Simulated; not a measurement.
# BiOCl (P4/nmm): band gap by G0W0 on r2SCAN

Wanted: the fundamental gap of BiOCl (P4/nmm) with a many-body correction, and what it costs.

Calculated with an electronic-structure code; r2SCAN, then G0W0 on it, plane waves, PAW.

**Experimental background.**

- Gap 3.36 eV: optical gap from Kubelka-Munk/Tauc analysis; UV-vis diffuse reflectance; powder (solvothermal hierarchical microspheres made without additive) (“Hydrothermal Crystallization of Bismuth Oxychlorides (BiOCl) Using Different Shape Control Reagents”, 2021, pmc:8123882).

- Gap 3.44 eV: optical gap from Tauc plot; UV-vis diffuse reflectance; powder (hydrothermal powder) (“Synergistic Piezo-Photocatalysis of BiOCl/NaNbO3 Heterojunction Piezoelectric Composite for High-Efficient Organic Pollutant Degradation”, 2022, pmc:8839476).

Most raw output is cut from this account.

## 1. The structure

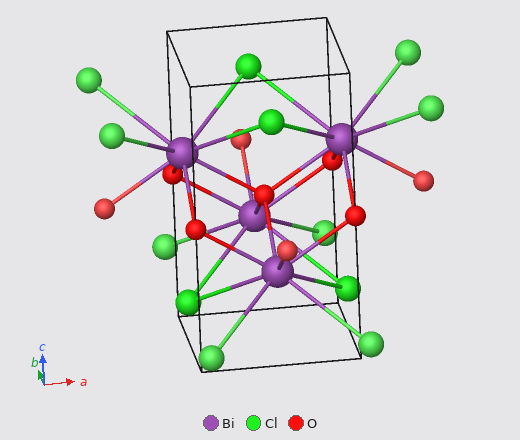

The starting structure, seen slightly off an axis (bismuth purple, chlorine green, oxygen red). Some periodic images of atoms are drawn too.

The cell and positions come from the Crystallography Open Database and are kept as given unless a step says otherwise. Spin-orbit coupling is left out unless a step names it.

## 2. Bands along the symmetry lines

Levels along a band path, at the cheap level, show where the edges lie and whether the meshes to come will hold them.

This step: DFT, r2SCAN, plane waves, PAW; PAW set soft_1.

input.yaml reads:

```yaml
crystal:
  lattice:
    - [3.88551, 0.0, 0.0]
    - [0.0, 3.88551, 0.0]
    - [0.0, 0.0, 7.3489]
  atoms:
    - { symbol: Bi, position: [0.5, 0.0, 0.32904] }
    - { symbol: Bi, position: [0.0, 0.5, 0.67096] }
    - { symbol: Cl, position: [0.0, 0.5, 0.1472] }
    - { symbol: Cl, position: [0.5, 0.0, 0.8528] }
    - { symbol: O, position: [0.0, 0.0, 0.5] }
    - { symbol: O, position: [0.5, 0.5, 0.5] }
kpoints:
  mp_grid: { grid: [6, 6, 4] }
  band_path:
    path:
      - [[0.0, 0.0, 0.0], [0.0, 0.5, 0.0], [0.5, 0.5, 0.0], [0.0, 0.0, 0.0], [0.0, 0.0, 0.5], [0.0, 0.5, 0.5], [0.5, 0.5, 0.5], [0.0, 0.0, 0.5]]
      - [[0.0, 0.5, 0.0], [0.0, 0.5, 0.5]]
      - [[0.5, 0.5, 0.0], [0.5, 0.5, 0.5]]
    npoints: 10
hamiltonian:
  xc: r2scan
  pseudopotentials: { kind: paw, paw: { folder: soft_1 } }
scf:
  occupations: { method: fermi_dirac, width: 0.02 }
  n_extra_bands: 6
output:
  eigenvalues: true
  write_density: true
  write_potential: true
  elf: true
  volumetric_format: npy
```

On the command line:

```console
> dft run input.yaml --threads 4 --pin off --max-ram 138240MiB --backend cuda --events-out ev --progress --plain --runs-dir out --devices 1 --max-vram 26GiB
```

Run time: 8.1 s. Hardware: 1 × NVIDIA H100 80GB HBM3 (shared by 3 runs) with 4 threads of AMD EPYC 7R13 (Zen 3), shared host; peak memory 1.1 GiB; 5.7 s of CPU time.

Numbers from this step:

```yaml
filled_bands: 28
gap: 3.047 eV
valence_top_at: k = (0.000, 0.400, 0.500)
conduction_bottom_at: Z
least_direct_gap: 3.471 eV
```

The gap is indirect, with the least direct gap 0.42 eV higher.

Electronic bands along the path, in eV, zero at the top of the highest nominally filled band:

```csv
point,band 25,band 26,band 27,band 28,band 29,band 30,band 31,band 32
Γ,-1.15,-1.15,-1.02,-0.76,3.58,4.24,5.86,5.86
X,-1.01,-1.01,-0.09,-0.09,5.11,5.11,5.73,5.73
M,-0.80,-0.80,-0.75,-0.75,4.60,4.60,6.41,6.41
Γ,-1.15,-1.15,-1.02,-0.76,3.58,4.24,5.86,5.86
Z,-0.89,-0.89,-0.45,-0.42,3.05,3.52,5.88,5.88
R,-0.79,-0.79,-0.09,-0.09,4.92,4.92,5.82,5.82
A,-1.50,-1.50,-0.75,-0.75,4.98,4.98,6.62,6.62
Z,-0.89,-0.89,-0.45,-0.42,3.05,3.52,5.88,5.88
jump to X,-1.01,-1.01,-0.09,-0.09,5.11,5.11,5.73,5.73
R,-0.79,-0.79,-0.09,-0.09,4.92,4.92,5.82,5.82
jump to M,-0.80,-0.80,-0.75,-0.75,4.60,4.60,6.41,6.41
A,-1.50,-1.50,-0.75,-0.75,4.98,4.98,6.62,6.62
```

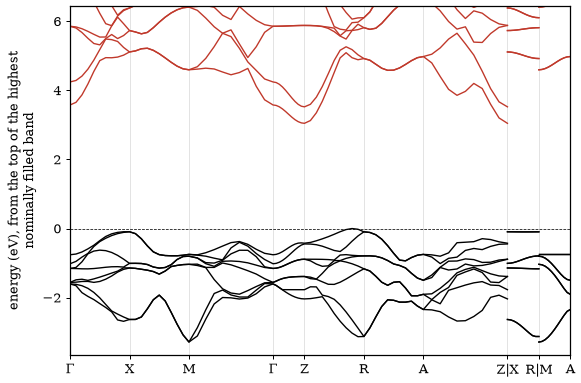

Electronic bands along the path; lines of filled and empty bands in two colours.

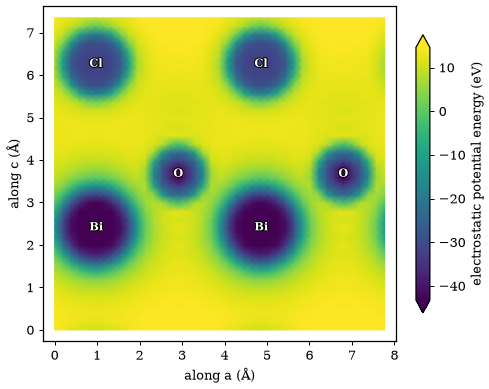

Electrostatic potential energy in the ac plane at fractional y = 0.000, with atoms of Bi and Cl and O within 0.2 Å of it. With pseudopotentials it is smooth inside the atoms' cores, unlike the true potential. The map starts off the cell's origin, so that atoms lie inside it.

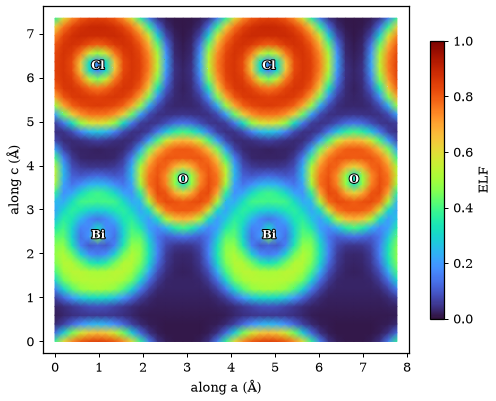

ELF in the ac plane at fractional y = 0.000, with atoms of Bi and Cl and O within 0.2 Å of it. It is the smooth field of the valence electrons, not physical close to the nuclei. The map starts off the cell's origin, so that atoms lie inside it.

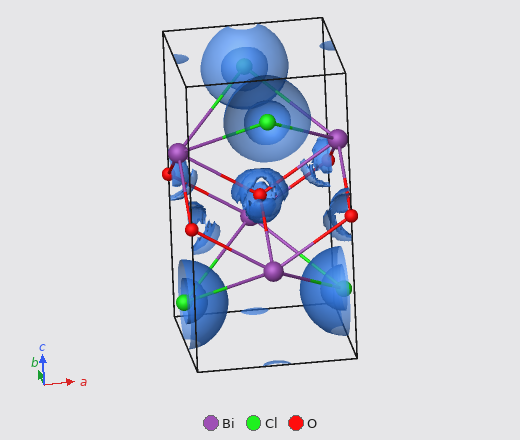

Surface of ELF = 0.81.

## 3. The quasiparticle correction

G0W0 replaces the xc potential by the self-energy, built once from these orbitals. Only a window of levels is corrected, while the sums run over the empty bands that the input names. This step takes hard PAW files.

This step: G0W0 on r2SCAN, plane waves, PAW.

input.yaml reads:

```yaml
crystal:
  lattice:
    - [3.88551, 0.0, 0.0]
    - [0.0, 3.88551, 0.0]
    - [0.0, 0.0, 7.3489]
  atoms:
    - { symbol: Bi, position: [0.5, 0.0, 0.32904] }
    - { symbol: Bi, position: [0.0, 0.5, 0.67096] }
    - { symbol: Cl, position: [0.0, 0.5, 0.1472] }
    - { symbol: Cl, position: [0.5, 0.0, 0.8528] }
    - { symbol: O, position: [0.0, 0.0, 0.5] }
    - { symbol: O, position: [0.5, 0.5, 0.5] }
kpoints:
  mp_grid: { grid: [6, 6, 4] }
hamiltonian:
  xc: r2scan
  pseudopotentials: { kind: paw, source: dft }
scf:
  occupations: { method: fixed }
gw:
  n_empty_bands: 1117
  ecut_chi: 270.0
  qp_bands: [v2, c2]
  qp_kpoints: band_edges
  screening: { model: contour_deformation }
```

It took 8.6 min on 1 × NVIDIA H100 80GB HBM3 (shared by 3 runs) with 4 threads; peak memory 14 GiB; 17 min of CPU time.

This step gave:

| Quantity | Value |
| --- | --- |
| bands summed | 1153 |
| RPA ε∞ on this mesh (eigenvalues) | 4.360, 5.457, 5.457 |
| plane waves in the screening matrix | 1131 |
| q-points in the mesh | 144 |
| G0W0 gap on the mesh | 3.933 eV |
| k of the valence top | 0, 0.3333, -0.5 |
| k of the conduction bottom | 0, 0, -0.5 |
| starting gap on the mesh | 3.098 eV |
| Z at the valence top | 0.7731 |
| Z at the conduction bottom | 0.8269 |
| least direct G0W0 gap on the computed points | 4.200 eV |

The gap on the mesh goes from 3.10 eV to 3.93 eV, a correction of +0.84 eV. Between the two edge states, bare exchange in place of the xc potential would open the gap by 6.71 eV, and correlation takes back 5.88 eV. The start differs from the 3.05 eV found before because this mesh misses an edge (the files differ too).

Limits: finite bands, cutoff and mesh; no spin-orbit coupling. v1 is the top filled band, c1 the lowest empty one. Levels before and after the correction, in eV, zero at the valence-band top of each column:

```csv
,conduction bottom,valence top
Kohn-Sham,3.10,0.00
G0W0,3.93,0.00
```

```csv
,level,occupation,energy (eV)
Kohn-Sham,(0 0 -0.5) v2,2,-0.398
Kohn-Sham,(0 0 -0.5) v1,2,-0.377
Kohn-Sham,(0 0 -0.5) c1,0,3.098
Kohn-Sham,(0 0 -0.5) c2,0,3.574
Kohn-Sham,(0 0.333 -0.5) v2,2,-0.542
Kohn-Sham,(0 0.333 -0.5) v1,2,0.000
Kohn-Sham,(0 0.333 -0.5) c1,0,5.195
Kohn-Sham,(0 0.333 -0.5) c2,0,5.239
G0W0,(0 0 -0.5) v2,2,-0.688
G0W0,(0 0 -0.5) v1,2,-0.267
G0W0,(0 0 -0.5) c1,0,3.933
G0W0,(0 0 -0.5) c2,0,4.362
G0W0,(0 0.333 -0.5) v2,2,-0.586
G0W0,(0 0.333 -0.5) v1,2,0.000
G0W0,(0 0.333 -0.5) c1,0,6.107
G0W0,(0 0.333 -0.5) c2,0,6.234
```

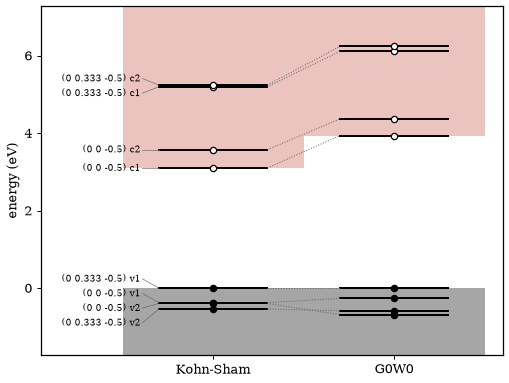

Levels before and after the correction. Shaded: valence and conduction bands. Filled marks are occupied levels, open marks empty ones.

How the two edges are built up, in eV (the quasiparticle level is the starting level plus Σx plus Σc less Vxc):

```csv
run,edge,start,Σx,Σc,Vxc,Z,QP
G0W0,valence top,8.50,-22.45,2.25,-19.52,0.77,7.82
G0W0,conduction bottom,11.60,-9.73,-3.63,-13.51,0.83,11.75
```

The mesh misses an edge: the r2SCAN gap is 3.10 eV on it and 3.05 eV over path and its own mesh together. Taking the shift of +0.84 eV as rigid gives 3.88 eV for the zone.

## 4. What spin-orbit coupling does to the gap

The many-body steps leave out spin-orbit coupling, so its effect is taken from a two-component run, with twice the bands.

This step: DFT, r2SCAN with spin-orbit coupling, plane waves, PAW; PAW set soft_1.

input.yaml reads:

```yaml
crystal:
  lattice:
    - [3.88551, 0.0, 0.0]
    - [0.0, 3.88551, 0.0]
    - [0.0, 0.0, 7.3489]
  atoms:
    - { symbol: Bi, position: [0.5, 0.0, 0.32904] }
    - { symbol: Bi, position: [0.0, 0.5, 0.67096] }
    - { symbol: Cl, position: [0.0, 0.5, 0.1472] }
    - { symbol: Cl, position: [0.5, 0.0, 0.8528] }
    - { symbol: O, position: [0.0, 0.0, 0.5] }
    - { symbol: O, position: [0.5, 0.5, 0.5] }
kpoints:
  mp_grid: { grid: [6, 6, 4] }
  band_path:
    path:
      - [0.0, 0.0, 0.0]
      - [0.0, 0.5, 0.0]
      - [0.5, 0.5, 0.0]
      - [0.0, 0.0, 0.5]
      - [0.0, 0.5, 0.5]
      - [0.5, 0.5, 0.5]
      - [0.0, 0.4, 0.5]
    npoints: 1
hamiltonian:
  xc: r2scan
  pseudopotentials: { kind: paw_fr, paw: { folder: soft_1 } }
scf:
  occupations: { method: fixed }
  n_extra_bands: 12
magnetization:
  noncollinear: true
  spin_orbit: true
output:
  eigenvalues: true
  write_density: true
  write_potential: true
  elf: true
  volumetric_format: npy
```

Elapsed: 15 s, on 1 × NVIDIA H100 80GB HBM3 (shared by 3 runs) with 4 threads; peak memory 1.3 GiB; 15 s of CPU time.

This step gave:

```
gap                  : 2.706 eV
valence top at       : k = (0.000, 0.400, 0.500)
conduction bottom at : Z
least direct gap     : 3.124 eV
```

The gap stands −0.34 eV against r2SCAN.

With spin-orbit coupling the r2SCAN gap goes from 3.047 eV to 2.706 eV, a change of −0.340 eV, read at the same corners and edge points and on the mesh. Added to the G0W0 gap, 3.882 eV (3.933 eV on the mesh, less 0.051 eV for edges off it), it gives 3.542 eV.

## 5. Outcome

| Item | Value |
| --- | --- |
| r2SCAN gap | 3.05 eV, indirect |
| G0W0 gap on the mesh | 3.93 eV, from k = (0.000, 0.333, -0.500) to k = (0.000, 0.000, -0.500) |
| G0W0 gap over the zone (rigid shift) | 3.88 eV |
| with the spin-orbit change | 3.54 eV |
| GW settings | 6×6×4 mesh, 1117 empty bands, screening to 270 eV, hard PAW files |
| known limits | not at the basis limit |

In words: G0W0 changes the gap by +0.84 eV, from 3.10 eV to 3.93 eV on the mesh: the valence edge shifts by −0.68 eV and the conduction edge by +0.15 eV on the run's own scale. Z is 0.77 and 0.83 at the edges, as usual for well-defined quasiparticles. The GW step took 8.6 min, about 64 times the 8.1 s of the r2SCAN step. The run is at finite bands, cutoff and mesh; with a second rung (695 bands and 190 eV gave 3.86 eV, 1153 bands and 270 eV 3.93 eV), a line in one over the bands estimates the limit at 4.04 eV on this mesh. Against experiment, by G0W0@r2SCAN with the spin-orbit change: the gap of 3.54 eV lies +0.18 eV from the measured 3.36 eV (optical, 2021); the gap of 3.54 eV lies +0.10 eV from the measured 3.44 eV (optical, 2022). An exciton line or allowed optical edge lies below the quasiparticle gap by the binding energy; a forbidden edge can push the onset above it. The step to the limit would move the fundamental gap by +0.11 eV. The calculation has static nuclei and no excitons; a measured gap holds zero-point and thermal motion, which mostly lowers it.

[Paths, hosts, dates, memory and timing lines, banners, echoed tables and standing remarks are left out of the program output.]

[Logs are printed without paths, hosts, clocks, repeated set-up lines and the standing remarks that a program may print on its own settings, such as how far it seeks lower states.]

[Runs of the session that timed out or met a known fault of the program may be left out.]

[Cells called generated may have been cut or substituted from an entry of the Crystallography Open Database or the Materials Project.]

[Hosts, paths, dates, database ids (printed as entryN), source tags and the programs' standing remarks are cut or masked in the printed files.]
